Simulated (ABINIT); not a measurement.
# The band structure of MgH₂

MgH₂, tetragonal, space group P4₂/mnm (No. 136), a = 4.517 Å and c = 3.020 Å. The plot shows bands computed with PBE in ABINIT (a plane-wave cutoff of 1034 eV). Dots are the computed points. Zero is the top of the valence band.

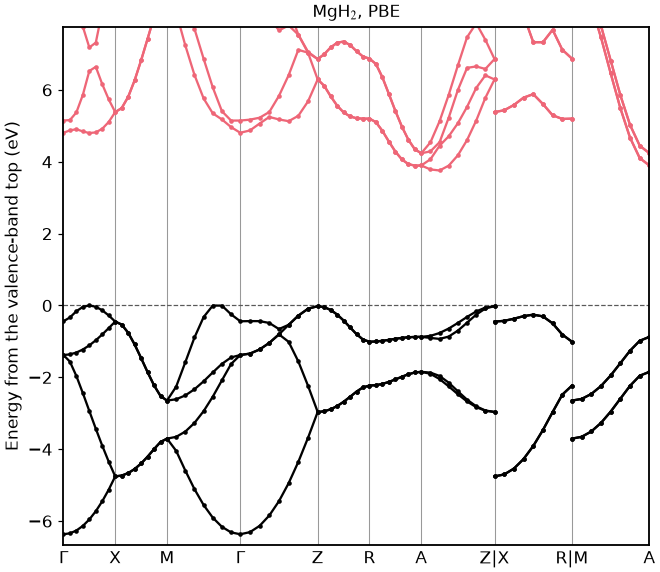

Along this path the valence-band top lies between X and Γ (about 50 % of the way from X) and the conduction-band bottom between A and Z (about 25 % of the way from A). That makes an indirect gap of 3.76 eV. Vertical transitions start at 4.52 eV, between A and Z (about 25 % of the way from A). Another maximum, between Γ and M (about 38 % of the way from Γ), lies only 3 meV lower. The top valence bands (4 of them) reach down to −6.4 eV. PBE as a rule gives too small a gap, so the measured one is probably larger.

```
point  highest filled (eV)  lowest empty (eV)  difference (eV)
    Γ                −0.44               4.81             5.25
    X                −0.45               5.38             5.83
    M                −2.65               9.11            11.76
    Z                −0.02               6.29             6.31
    R                −1.01               5.20             6.21
    A                −0.87               3.90             4.77
```

Some of these levels lie outside the frame of the plot.

Measured cost of this study's runs, whether or not they are used above (ABINIT, PBE, MgH2, 6 atoms, cutoff 38 Ha), all on 8 MPI ranks of Arm Neoverse V1, shared host:

| run | k-mesh | wall time |
| --- | --- | --- |
| SCF | 4×4×6 | 7.7 s |
| bands | – | 9.8 s |

Each time is that of one step. Some steps read the files of earlier runs, which need not all be listed here.
